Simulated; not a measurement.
# C2H8GeO: one molecule under many settings

Aim: run C2H8GeO under a spread of inputs, and see what each costs and gives.

Program: an electronic-structure code, Gaussian basis. Level of theory: the settings change from run to run. These are calculated values, not measurements.

## 1. The geometry

The structure was relaxed beforehand with PBE0-D4 in a triple-zeta def2 set.

SMILES `C[CH](O)[GeH3]`, 12 atoms, charge 0, spin multiplicity 1.

Atoms are counted from 1 here; the program's logs count them from 0.

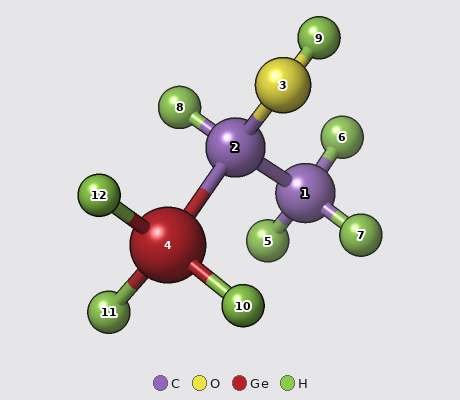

The geometry (carbon purple, oxygen yellow, germanium red, hydrogen green); atoms are numbered from 1 in the order of the file.

## 2. HF/aug-cc-pVDZ

This run has density fitting with cc-pVTZ-jkfit.

in.yaml reads:

```yaml
crystal:
  periodic: [false, false, false]
  atoms:
    - {symbol: C, position_ang: [-0.963535, 1.000713, 0.053625]}
    - {symbol: C, position_ang: [-0.180867, -0.221622, 0.488366]}
    - {symbol: O, position_ang: [0.691177, 0.060871, 1.571587]}
    - {symbol: Ge, position_ang: [0.968741, -0.931168, -0.954543]}
    - {symbol: H, position_ang: [-1.630277, 0.767825, -0.780784]}
    - {symbol: H, position_ang: [-1.585758, 1.375405, 0.875410]}
    - {symbol: H, position_ang: [-0.293324, 1.807179, -0.253815]}
    - {symbol: H, position_ang: [-0.882877, -1.022163, 0.763970]}
    - {symbol: H, position_ang: [0.172760, 0.441880, 2.287360]}
    - {symbol: H, position_ang: [1.942662, 0.166848, -1.413154]}
    - {symbol: H, position_ang: [0.083221, -1.347271, -2.145017]}
    - {symbol: H, position_ang: [1.755179, -2.153597, -0.458901]}
basis:
  gaussian: {orbitals: aug-cc-pVDZ, fitting: {mean_field: cc-pVTZ-jkfit}}
hamiltonian: {xc: {name: HF}}
output: {forces: true}
```

Launch:

```console
$ dft run in.yaml --threads 4 --pin off --events-out ev --progress --plain --max-ram 10444MiB
```

Log (excerpt; [...] marks lines left out):

```text
Functional definition: HF
  name "HF"
  cite "Fock, Z. Phys. 61, 126 (1930) doi:10.1007/BF01340294"
  parent pbe
[...]
684 factors; integrals over basis functions are off by at most 2.3e-1 eV
[...]
mean field -60697.39847170 eV, -2230.5882516607 hartree, gradient 1.9e-5 eV, S^2 0.000000; 0 other end points of the search recorded, 0 dependent functions left out
[...]
reference -60697.39847170 eV, -2230.5882516607 hartree; 30, 30 occupied and 147, 147 virtual orbitals, 684 factors
Total energy: -60697.39847170 eV, -2230.5882516607 hartree
Atom 0 at    -0.963535     1.000713     0.053625 Å, force    -0.192098     0.320089     0.020468 eV/Å
Atom 1 at    -0.180867    -0.221622     0.488366 Å, force     0.106547    -0.366509    -0.047721 eV/Å
Atom 2 at     0.691177     0.060871     1.571587 Å, force    -0.856080     0.427379     0.726251 eV/Å
Atom 3 at     0.968741    -0.931168    -0.954543 Å, force     0.126468    -0.059360    -0.084423 eV/Å
Atom 4 at    -1.630277     0.767825    -0.780784 Å, force     0.046333    -0.012994     0.058374 eV/Å
Atom 5 at    -1.585758     1.375405     0.875410 Å, force     0.033253    -0.000270    -0.067232 eV/Å
Atom 6 at    -0.293324     1.807179    -0.253815 Å, force    -0.056591    -0.041305     0.025085 eV/Å
Atom 7 at    -0.882877    -1.022163     0.763970 Å, force     0.106611     0.164738     0.071701 eV/Å
Atom 8 at     0.172760     0.441880     2.287360 Å, force     0.670637    -0.403751    -0.654817 eV/Å
Atom 9 at     1.942662     0.166848    -1.413154 Å, force     0.016235    -0.009798    -0.019071 eV/Å
Atom 10 at     0.083221    -1.347271    -2.145017 Å, force    -0.005844    -0.010908    -0.021758 eV/Å
Atom 11 at     1.755179    -2.153597    -0.458901 Å, force     0.004528    -0.007312    -0.006858 eV/Å
Dipole moment:    -0.405747     0.112514     0.083013 e Å
```

It took 0.7 s on 4 threads of Intel Xeon Platinum 8488C, shared host; peak memory 0.32 GiB.

Largest force 1.201 eV/Å, dipole 2.06 D.

## 3. wB97X-V/STO-3G

Options: coordinates scaled by 0.92, high accuracy, the search for lower states set to light.

in.yaml reads:

```yaml
crystal:
  periodic: [false, false, false]
  atoms:
    - {symbol: C, position_ang: [-0.886452, 0.920656, 0.049335]}
    - {symbol: C, position_ang: [-0.166398, -0.203892, 0.449296]}
    - {symbol: O, position_ang: [0.635883, 0.056002, 1.445860]}
    - {symbol: Ge, position_ang: [0.891242, -0.856674, -0.878180]}
    - {symbol: H, position_ang: [-1.499855, 0.706399, -0.718322]}
    - {symbol: H, position_ang: [-1.458897, 1.265373, 0.805377]}
    - {symbol: H, position_ang: [-0.269858, 1.662604, -0.233510]}
    - {symbol: H, position_ang: [-0.812246, -0.940390, 0.702852]}
    - {symbol: H, position_ang: [0.158939, 0.406529, 2.104371]}
    - {symbol: H, position_ang: [1.787249, 0.153500, -1.300102]}
    - {symbol: H, position_ang: [0.076564, -1.239490, -1.973416]}
    - {symbol: H, position_ang: [1.614764, -1.981310, -0.422189]}
basis:
  gaussian: {orbitals: STO-3G}
hamiltonian: {xc: {name: wB97X-V}}
accuracy: high
scf: {lower_state_search: light}
output: {forces: true}
```

Launched as before.

Log (excerpt; [...] marks lines left out):

```text
Functional definition: wB97X-V
  name "wB97X-V"
  cite "Mardirossian & Head-Gordon, Phys. Chem. Chem. Phys. 16, 9904 (2014) doi:10.1039/C3CP54374A"
  cite "Becke, J. Chem. Phys. 107, 8554 (1997) doi:10.1063/1.475007"
  cite "Vydrov & Van Voorhis, J. Chem. Phys. 133, 244103 (2010) doi:10.1063/1.3521275"
[...]
      + integral(e_c_pw_opposite_spin*poly(b97_u_opposite, cos0, cos1)) + vv10(b, c)
787 factors; integrals over basis functions are off by at most 3.3e-9 eV
242 factors; integrals over basis functions are off by at most 6.7e-10 eV
[...]
mean field -60056.68092824 eV, -2207.0423162326 hartree, gradient 5.3e-8 eV, S^2 0.000000; 0 other end points of the search recorded, 0 dependent functions left out
[...]
reference -60056.68092812 eV, -2207.0423162281 hartree; 30, 30 occupied and 11, 11 virtual orbitals, 787 factors
Total energy: -60056.68092812 eV, -2207.0423162281 hartree
[...]
Atom 2 at     0.635883     0.056002     1.445860 Å, force    11.515156    -1.934205     0.398500 eV/Å
Atom 3 at     0.891242    -0.856674    -0.878180 Å, force     1.061233    -0.922143    -1.748954 eV/Å
Atom 4 at    -1.499855     0.706399    -0.718322 Å, force    -2.979750    -0.806451    -3.680100 eV/Å
Atom 5 at    -1.458897     1.265373     0.805377 Å, force    -2.723744     1.746425     3.472219 eV/Å
Atom 6 at    -0.269858     1.662604    -0.233510 Å, force     2.840264     3.643307    -1.397763 eV/Å
Atom 7 at    -0.812246    -0.940390     0.702852 Å, force    -3.710518    -3.637931     1.046584 eV/Å
Atom 8 at     0.158939     0.406529     2.104371 Å, force    -5.392958     3.835820     7.227443 eV/Å
Atom 9 at     1.787249     0.153500    -1.300102 Å, force    -0.113954    -0.093016     0.070065 eV/Å
Atom 10 at     0.076564    -1.239490    -1.973416 Å, force     0.140759     0.035684     0.107208 eV/Å
Atom 11 at     1.614764    -1.981310    -0.422189 Å, force    -0.088817     0.119762    -0.017168 eV/Å
Dipole moment:    -0.262822     0.058659     0.027837 e Å
```

Wall time 8.5 s (4 threads of Intel Xeon Platinum 8488C, shared host); peak memory 0.36 GiB.

Largest force 11.683 eV/Å, dipole 1.30 D.

## 4. SVWN5/STO-3G

in.yaml reads:

```yaml
crystal:
  periodic: [false, false, false]
  atoms:
    - {symbol: C, position_ang: [-0.963535, 1.000713, 0.053625]}
    - {symbol: C, position_ang: [-0.180867, -0.221622, 0.488366]}
    - {symbol: O, position_ang: [0.691177, 0.060871, 1.571587]}
    - {symbol: Ge, position_ang: [0.968741, -0.931168, -0.954543]}
    - {symbol: H, position_ang: [-1.630277, 0.767825, -0.780784]}
    - {symbol: H, position_ang: [-1.585758, 1.375405, 0.875410]}
    - {symbol: H, position_ang: [-0.293324, 1.807179, -0.253815]}
    - {symbol: H, position_ang: [-0.882877, -1.022163, 0.763970]}
    - {symbol: H, position_ang: [0.172760, 0.441880, 2.287360]}
    - {symbol: H, position_ang: [1.942662, 0.166848, -1.413154]}
    - {symbol: H, position_ang: [0.083221, -1.347271, -2.145017]}
    - {symbol: H, position_ang: [1.755179, -2.153597, -0.458901]}
basis:
  gaussian: {orbitals: STO-3G}
hamiltonian: {xc: {name: SVWN5}}
output: {forces: true}
```

Same command.

Log (excerpt; [...] marks lines left out):

```text
Functional definition: SVWN5
  name "SVWN5"
  cite "Dirac, Proc. Camb. Phil. Soc. 26, 376 (1930) doi:10.1017/S0305004100016108"
  cite "Slater, Phys. Rev. 81, 385 (1951) doi:10.1103/PhysRev.81.385"
  cite "Vosko, Wilk & Nusair, Can. J. Phys. 58, 1200 (1980) doi:10.1139/p80-159"
[...]
510 factors; integrals over basis functions are off by at most 4.2e-5 eV
[...]
mean field -59935.34576377 eV, -2202.5833311822 hartree, gradient 3.8e-5 eV, S^2 0.000000; 0 other end points of the search recorded, 0 dependent functions left out
[...]
reference -59935.34578652 eV, -2202.5833320180 hartree; 30, 30 occupied and 11, 11 virtual orbitals, 510 factors
Total energy: -59935.34578652 eV, -2202.5833320180 hartree
Atom 0 at    -0.963535     1.000713     0.053625 Å, force    -0.701637     0.645515    -0.328297 eV/Å
Atom 1 at    -0.180867    -0.221622     0.488366 Å, force     1.347910    -1.176076    -1.389623 eV/Å
Atom 2 at     0.691177     0.060871     1.571587 Å, force     3.961132    -1.344236    -1.724344 eV/Å
Atom 3 at     0.968741    -0.931168    -0.954543 Å, force     0.414822    -0.268498    -0.744283 eV/Å
Atom 4 at    -1.630277     0.767825    -0.780784 Å, force    -0.204813    -0.046614    -0.299876 eV/Å
Atom 5 at    -1.585758     1.375405     0.875410 Å, force    -0.156860     0.098059     0.255893 eV/Å
Atom 6 at    -0.293324     1.807179    -0.253815 Å, force     0.217250     0.242634    -0.113796 eV/Å
Atom 7 at    -0.882877    -1.022163     0.763970 Å, force    -0.779648    -0.485645     0.030334 eV/Å
Atom 8 at     0.172760     0.441880     2.287360 Å, force    -2.689051     1.450802     2.436921 eV/Å
Atom 9 at     1.942662     0.166848    -1.413154 Å, force    -1.566482    -1.748114     0.739898 eV/Å
Atom 10 at     0.083221    -1.347271    -2.145017 Å, force     1.432177     0.668322     1.914669 eV/Å
Atom 11 at     1.755179    -2.153597    -0.458901 Å, force    -1.274799     1.963852    -0.777497 eV/Å
Dipole moment:    -0.262239     0.057980     0.014582 e Å
```

Run time: 0.4 s. Hardware: 4 threads of Intel Xeon Platinum 8488C, shared host.

Largest force 4.524 eV/Å, dipole 1.29 D.

## 5. wPBEh/6-31G*

This run has atoms shaken by 0.15 Å, a grid of angular degree 47.

in.yaml reads:

```yaml
crystal:
  periodic: [false, false, false]
  atoms:
    - {symbol: C, position_ang: [-0.714839, 0.916955, -0.050788]}
    - {symbol: C, position_ang: [0.069602, -0.224984, 0.249209]}
    - {symbol: O, position_ang: [0.853357, 0.369062, 1.434752]}
    - {symbol: Ge, position_ang: [0.958032, -1.087669, -0.764649]}
    - {symbol: H, position_ang: [-1.599259, 1.036864, -0.867228]}
    - {symbol: H, position_ang: [-1.555631, 1.573991, 0.782162]}
    - {symbol: H, position_ang: [-0.391760, 2.114163, -0.000241]}
    - {symbol: H, position_ang: [-0.603592, -1.108813, 0.593082]}
    - {symbol: H, position_ang: [0.092974, 0.796018, 2.330956]}
    - {symbol: H, position_ang: [2.143483, 0.166865, -1.355842]}
    - {symbol: H, position_ang: [0.310334, -1.285019, -2.098471]}
    - {symbol: H, position_ang: [1.622441, -2.225979, -0.355892]}
basis:
  gaussian: {orbitals: "6-31G*", final_grid: {core_spheres: 20, valence_spheres: 16, degree: 47}}
hamiltonian: {xc: {name: wPBEh}}
```

Same command.

Log (excerpt; [...] marks lines left out):

```text
Functional definition: wPBEh
  name "wPBEh"
  cite "Heyd, Scuseria & Ernzerhof, J. Chem. Phys. 118, 8207 (2003) doi:10.1063/1.1564060"
  cite "Krukau, Vydrov, Izmaylov & Scuseria, J. Chem. Phys. 125, 224106 (2006) doi:10.1063/1.2404663"
  cite "Heyd & Scuseria, J. Chem. Phys. 120, 7274 (2004) doi:10.1063/1.1668634"
  cite "Ernzerhof & Perdew, J. Chem. Phys. 109, 3313 (1998) doi:10.1063/1.476928"
  cite "Perdew, Burke & Ernzerhof, Phys. Rev. Lett. 77, 3865 (1996) doi:10.1103/PhysRevLett.77.3865"
  parent pbe
[...]
982 factors; integrals over basis functions are off by at most 7.6e-4 eV
124 factors; integrals over basis functions are off by at most 3.6e-7 eV
[...]
mean field -60742.34877860 eV, -2232.2401449707 hartree, gradient 1.7e-5 eV, S^2 0.000000; 0 other end points of the search recorded, 0 dependent functions left out
reference -60742.34881773 eV, -2232.2401464088 hartree; 30, 30 occupied and 66, 66 virtual orbitals, 982 factors
Total energy: -60742.34881773 eV, -2232.2401464088 hartree
```

It took 1.5 s on 4 threads of Intel Xeon Platinum 8488C, shared host; peak memory 0.26 GiB.

(Part 1 of 2 ends here.)
